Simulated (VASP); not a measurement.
# VRu: U from linear response, part 4 of 4

What U does VRu call for? The start is a cell from a database of measured crystal structures.

VASP 6.6.1, plane waves and PAW; the level of theory is named at each step.

Still holding for the runs below: The k-mesh is coarse for a metal.

So far. Step 7 (Shifted potential, frozen density, alpha 0.1): Energy at zero smearing: -161.97053 eV. Step 8 (Shifted potential, relaxed density, alpha 0.1): Energy at zero smearing: -161.96358 eV.

## (9) Shifted potential, frozen density, alpha 0.2

Level of this step: PBEsol, with a shift of one shell's potential, spin-polarised from an antiferromagnetic start; plane waves and PAW (V, V, Ru) (VASP).

Contents of INCAR:

```
SYSTEM = VRu
PREC = Accurate
ENCUT = 350
EDIFF = 1E-06
NELM = 150
ISMEAR = 1
SIGMA = 0.05
LREAL = .FALSE.
ALGO = Normal
GGA = PS
NBANDS = 100
ISPIN = 2
MAGMOM = 2 -2 2 -2 2 -2 2 -2 0 0 0 0 0 0 0 0
LASPH = .TRUE.
LMAXMIX = 4
LORBIT = 11
LWAVE = .FALSE.
LCHARG = .FALSE.
KPAR = 2
NCORE = 2
AMIX = 0.2
BMIX = 1E-04
AMIX_MAG = 0.8
BMIX_MAG = 1E-04
LDAU = .TRUE.
LDAUTYPE = 3
LDAUL = 2 -1 -1
LDAUU = 0.2 0 0
LDAUJ = 0.2 0 0
ICHARG = 11
```

Contents of POSCAR:

```
VRu
1.0
    5.9800000000      0.0000000000      0.0000000000
    0.0000000000      5.9800000000      0.0000000000
    0.0000000000      0.0000000000      5.9800000000
V V Ru
1 7 8
Direct
    0.2500000000      0.2500000000      0.2500000000
    0.2500000000      0.2500000000      0.7500000000
    0.2500000000      0.7500000000      0.2500000000
    0.2500000000      0.7500000000      0.7500000000
    0.7500000000      0.2500000000      0.2500000000
    0.7500000000      0.2500000000      0.7500000000
    0.7500000000      0.7500000000      0.2500000000
    0.7500000000      0.7500000000      0.7500000000
    0.0000000000      0.0000000000      0.0000000000
    0.0000000000      0.0000000000      0.5000000000
    0.0000000000      0.5000000000      0.0000000000
    0.0000000000      0.5000000000      0.5000000000
    0.5000000000      0.0000000000      0.0000000000
    0.5000000000      0.0000000000      0.5000000000
    0.5000000000      0.5000000000      0.0000000000
    0.5000000000      0.5000000000      0.5000000000
```

Contents of KPOINTS:

```
Automatic mesh
0
Gamma
3 3 3
0 0 0
```

PAW data sets: V, V and Ru (PBE family, release 64).

The WAVECAR or CHGCAR of an earlier step is read.

The run is started by

```bash
> mpirun -np 4 vasp_std
```

The log of the run:

```text
[... set-up lines as in an earlier step ...]
 entering main loop
       N       E                     dE             d eps       ncg     rms          rms(c)
DAV:   1    -0.162347926240E+03   -0.16235E+03   -0.43754E-02  4360   0.839E-01
DAV:   2    -0.162348203613E+03   -0.27737E-03   -0.27737E-03  2496   0.186E-01
DAV:   3    -0.162348206858E+03   -0.32452E-05   -0.32456E-05  3284   0.161E-02
DAV:   4    -0.162348206926E+03   -0.67696E-07   -0.68356E-07  1608   0.225E-03
   1 F= -.16234821E+03 E0= -.16234643E+03  d E =-.532033E-02  mag=    -0.0001
```

Run time: 12 s. Hardware: 4 MPI ranks of Intel Xeon Platinum 8488C (Sapphire Rapids), shared host; peak memory 0.81 GiB.

From OUTCAR (step 9):

```text
  Total      -11.2479683    -11.2479683    -11.2479677      0.0000000     -0.0000000     -0.0000000
  in kB      -84.2715755    -84.2715755    -84.2715714      0.0000000     -0.0000000     -0.0000000
  external PRESSURE =     -84.2715742 kB  Pullay stress =       0.0000000 kB

 POSITION                                       TOTAL-FORCE (eV/Angst)
 -----------------------------------------------------------------------------------
      1.49500      1.49500      1.49500        -0.000000      0.000000      0.000000
      1.49500      1.49500      4.48500        -0.000000      0.000000      0.000000
      1.49500      4.48500      1.49500        -0.000000     -0.000000      0.000000
      1.49500      4.48500      4.48500        -0.000000     -0.000000      0.000000
      4.48500      1.49500      1.49500        -0.000000     -0.000000      0.000000
      4.48500      1.49500      4.48500        -0.000000      0.000000      0.000000
      4.48500      4.48500      1.49500        -0.000000     -0.000000      0.000000
      4.48500      4.48500      4.48500        -0.000000      0.000000      0.000000
      0.00000      0.00000      0.00000         0.083688      0.083688      0.083680
      0.00000      0.00000      2.99000         0.083688      0.083688     -0.083680
      0.00000      2.99000      0.00000         0.083688     -0.083688      0.083680
      0.00000      2.99000      2.99000         0.083688     -0.083688     -0.083680
      2.99000      0.00000      0.00000        -0.083688      0.083688      0.083680
      2.99000      0.00000      2.99000        -0.083688      0.083688     -0.083680
      2.99000      2.99000      0.00000        -0.083688     -0.083688      0.083680
      2.99000      2.99000      2.99000        -0.083688     -0.083688     -0.083680
 -----------------------------------------------------------------------------------
    total drift:                                0.000000      0.000000      0.000000

  FREE ENERGIE OF THE ION-ELECTRON SYSTEM (eV)
  ---------------------------------------------------
  free  energy   TOTEN  =      -162.3482069257 eV

  energy  without entropy=     -162.3428865976  energy(sigma->0) =     -162.34643348

 magnetization (x)
# of ion       s       p       d       tot
------------------------------------------
    1        0.000   0.000   0.003   0.003
    2       -0.000  -0.000  -0.004  -0.004
    3        0.000   0.000   0.000   0.000
    4       -0.000   0.000   0.000   0.000
    5        0.000   0.000   0.000   0.000
    6       -0.000   0.000   0.000   0.000
    7       -0.000  -0.000  -0.004  -0.004
    8        0.000   0.000   0.002   0.002
    9       -0.000  -0.000  -0.000  -0.000
   10       -0.000  -0.000  -0.000  -0.000
   11       -0.000  -0.000  -0.000  -0.000
   12       -0.000  -0.000  -0.000  -0.000
   13       -0.000  -0.000  -0.000  -0.000
[...]
--------------------------------------------------
tot         -0.000  -0.000  -0.003  -0.003

[... 2 parts as in an earlier step ...]

[... 1 further part left out ...]
[key lines of the parts left out:]
E-fermi :  10.0287
```

Energy at zero smearing: -162.34643 eV.

## (10) Shifted potential, relaxed density, alpha 0.2

Changes to INCAR since step 9:

```diff
@@ -29,2 +29 @@
 LDAUJ = 0.2 0 0
-ICHARG = 11
```

POSCAR is that of step 9.

KPOINTS is that of step 9.

The run is started by

```bash
> mpirun -np 4 vasp_std
```

The log of the run:

```text
[... set-up lines as in an earlier step ...]
 entering main loop
       N       E                     dE             d eps       ncg     rms          rms(c)
DAV:   1    -0.162347877901E+03   -0.16235E+03   -0.43633E-02  4376   0.838E-01    0.170E+00
DAV:   2    -0.162709284670E+03   -0.36141E+00   -0.10237E+00  3456   0.667E+00    0.578E+00
DAV:   3    -0.162329465802E+03    0.37982E+00   -0.30626E-01  3520   0.467E+00    0.104E+00
DAV:   4    -0.162321100063E+03    0.83657E-02   -0.23353E-02  3664   0.960E-01    0.388E-01
[...]
DAV:  12    -0.162320279404E+03    0.79005E-05   -0.36404E-06  2720   0.197E-02    0.198E-02
DAV:  13    -0.162320275522E+03    0.38823E-05   -0.68483E-06  2960   0.121E-02    0.114E-02
DAV:  14    -0.162320275418E+03    0.10414E-06   -0.61864E-07  1352   0.560E-03
   1 F= -.16232028E+03 E0= -.16231881E+03  d E =-.438850E-02  mag=     0.0005
```

Elapsed: 35 s, on 4 MPI ranks; peak memory 0.93 GiB.

Parts of OUTCAR (step 10):

```text
  Total      -11.3633072    -11.3633072    -11.3641551      0.0000000     -0.0000000      0.0000000
  in kB      -85.1357130    -85.1357130    -85.1420654      0.0000000     -0.0000000      0.0000000
  external PRESSURE =     -85.1378305 kB  Pullay stress =       0.0000000 kB

 POSITION                                       TOTAL-FORCE (eV/Angst)
 -----------------------------------------------------------------------------------
      1.49500      1.49500      1.49500         0.000000     -0.000000      0.000000
      1.49500      1.49500      4.48500         0.000000     -0.000000      0.000000
      1.49500      4.48500      1.49500         0.000000     -0.000000      0.000000
      1.49500      4.48500      4.48500         0.000000     -0.000000      0.000000
      4.48500      1.49500      1.49500        -0.000000     -0.000000      0.000000
      4.48500      1.49500      4.48500         0.000000     -0.000000      0.000000
      4.48500      4.48500      1.49500        -0.000000     -0.000000      0.000000
      4.48500      4.48500      4.48500         0.000000     -0.000000      0.000000
      0.00000      0.00000      0.00000         0.019014      0.019014      0.019009
      0.00000      0.00000      2.99000         0.019014      0.019014     -0.019009
      0.00000      2.99000      0.00000         0.019014     -0.019014      0.019009
      0.00000      2.99000      2.99000         0.019014     -0.019014     -0.019009
      2.99000      0.00000      0.00000        -0.019014      0.019014      0.019009
      2.99000      0.00000      2.99000        -0.019014      0.019014     -0.019009
      2.99000      2.99000      0.00000        -0.019014     -0.019014      0.019009
      2.99000      2.99000      2.99000        -0.019014     -0.019014     -0.019009
 -----------------------------------------------------------------------------------
    total drift:                                0.000000      0.000000      0.000000

  FREE ENERGIE OF THE ION-ELECTRON SYSTEM (eV)
  ---------------------------------------------------
  free  energy   TOTEN  =      -162.3202754180 eV

  energy  without entropy=     -162.3158869148  energy(sigma->0) =     -162.31881258

 magnetization (x)
# of ion       s       p       d       tot
------------------------------------------
    1        0.000   0.000   0.004   0.004
    2       -0.000  -0.000  -0.006  -0.006
    3        0.000   0.000   0.001   0.001
    4        0.000   0.000   0.001   0.001
    5        0.000   0.000   0.001   0.001
    6        0.000   0.000   0.001   0.001
    7       -0.000  -0.000  -0.006  -0.006
    8        0.000   0.000   0.004   0.005
    9        0.000   0.000   0.000   0.000
   10        0.000   0.000   0.000   0.000
   11        0.000   0.000   0.000   0.000
   12        0.000   0.000   0.000   0.000
   13        0.000   0.000   0.000   0.000
[...]
--------------------------------------------------
tot          0.000   0.000   0.001   0.001

[... 2 parts as in an earlier step ...]

[... 1 further part left out ...]
[key lines of the parts left out:]
E-fermi :  10.0332
```

Energy at zero smearing: -162.31881 eV.

The run ends at a pressure of -8.51 GPa, with forces up to 0.033 eV/Å.

## (11) Summary

This step: linear-response U, PBEsol; plane waves and PAW (VASP 6.6.1).

This step runs nothing: it gathers the runs above.

Numbers from this step:

- bare response: 1.628 e/eV
- screened response: 0.2270 e/eV
- U from linear response: 3.791 eV

Electrons in the shell of the shifted atom against potential shift:

```tsv
potential shift (eV)	frozen density (e)	relaxed density (e)
-0.200	3.15	3.43
-0.100	3.31	3.46
0.000	3.48	3.48
0.100	3.64	3.50
0.200	3.80	3.52
```

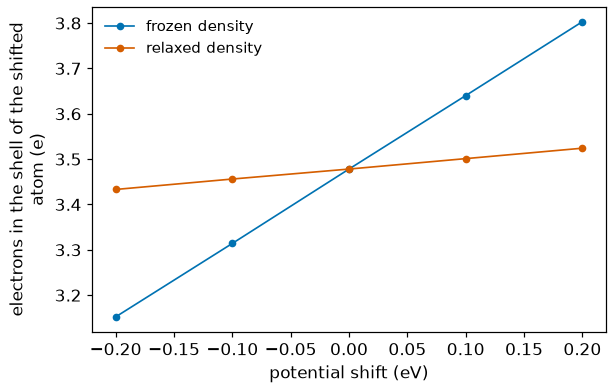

Electrons in the shell of the shifted atom, plotted against potential shift.

## (12) Results

```json
{"U from linear response": "3.79 eV", "bare response": "1.63 e/eV", "screened response": "0.227 e/eV"}
```

In words: Linear response gives U = 3.8 eV for the d shell of V. U = 1/χ − 1/χ₀, with χ the screened and χ₀ the bare slope of the shell's charge; in this program a positive shift raises the charge. The charges are printed to three decimals, which adds noise to both slopes. The value belongs to this projector sphere, magnetic state and cell; a small cell changes it, since the images are shifted too. The bare response exceeds the screened one, as it must for a positive U.

[Lines on the potential files, build, host, timing and source positions are cut from VASP's logs without a mark.]

[Logs are printed without paths, hosts, clocks, repeated set-up lines and the standing remarks that a program may print on its own settings, such as how far it seeks lower states.]

[Hosts, paths, dates, database ids (printed as entryN), source tags and the programs' standing remarks are cut or masked in the printed files.]

[Runs that stopped without an error message from VASP are left out.]

[In band tables of VASP the shares of atoms and orbitals are scaled to a sum of 1 inside the atoms' spheres.]
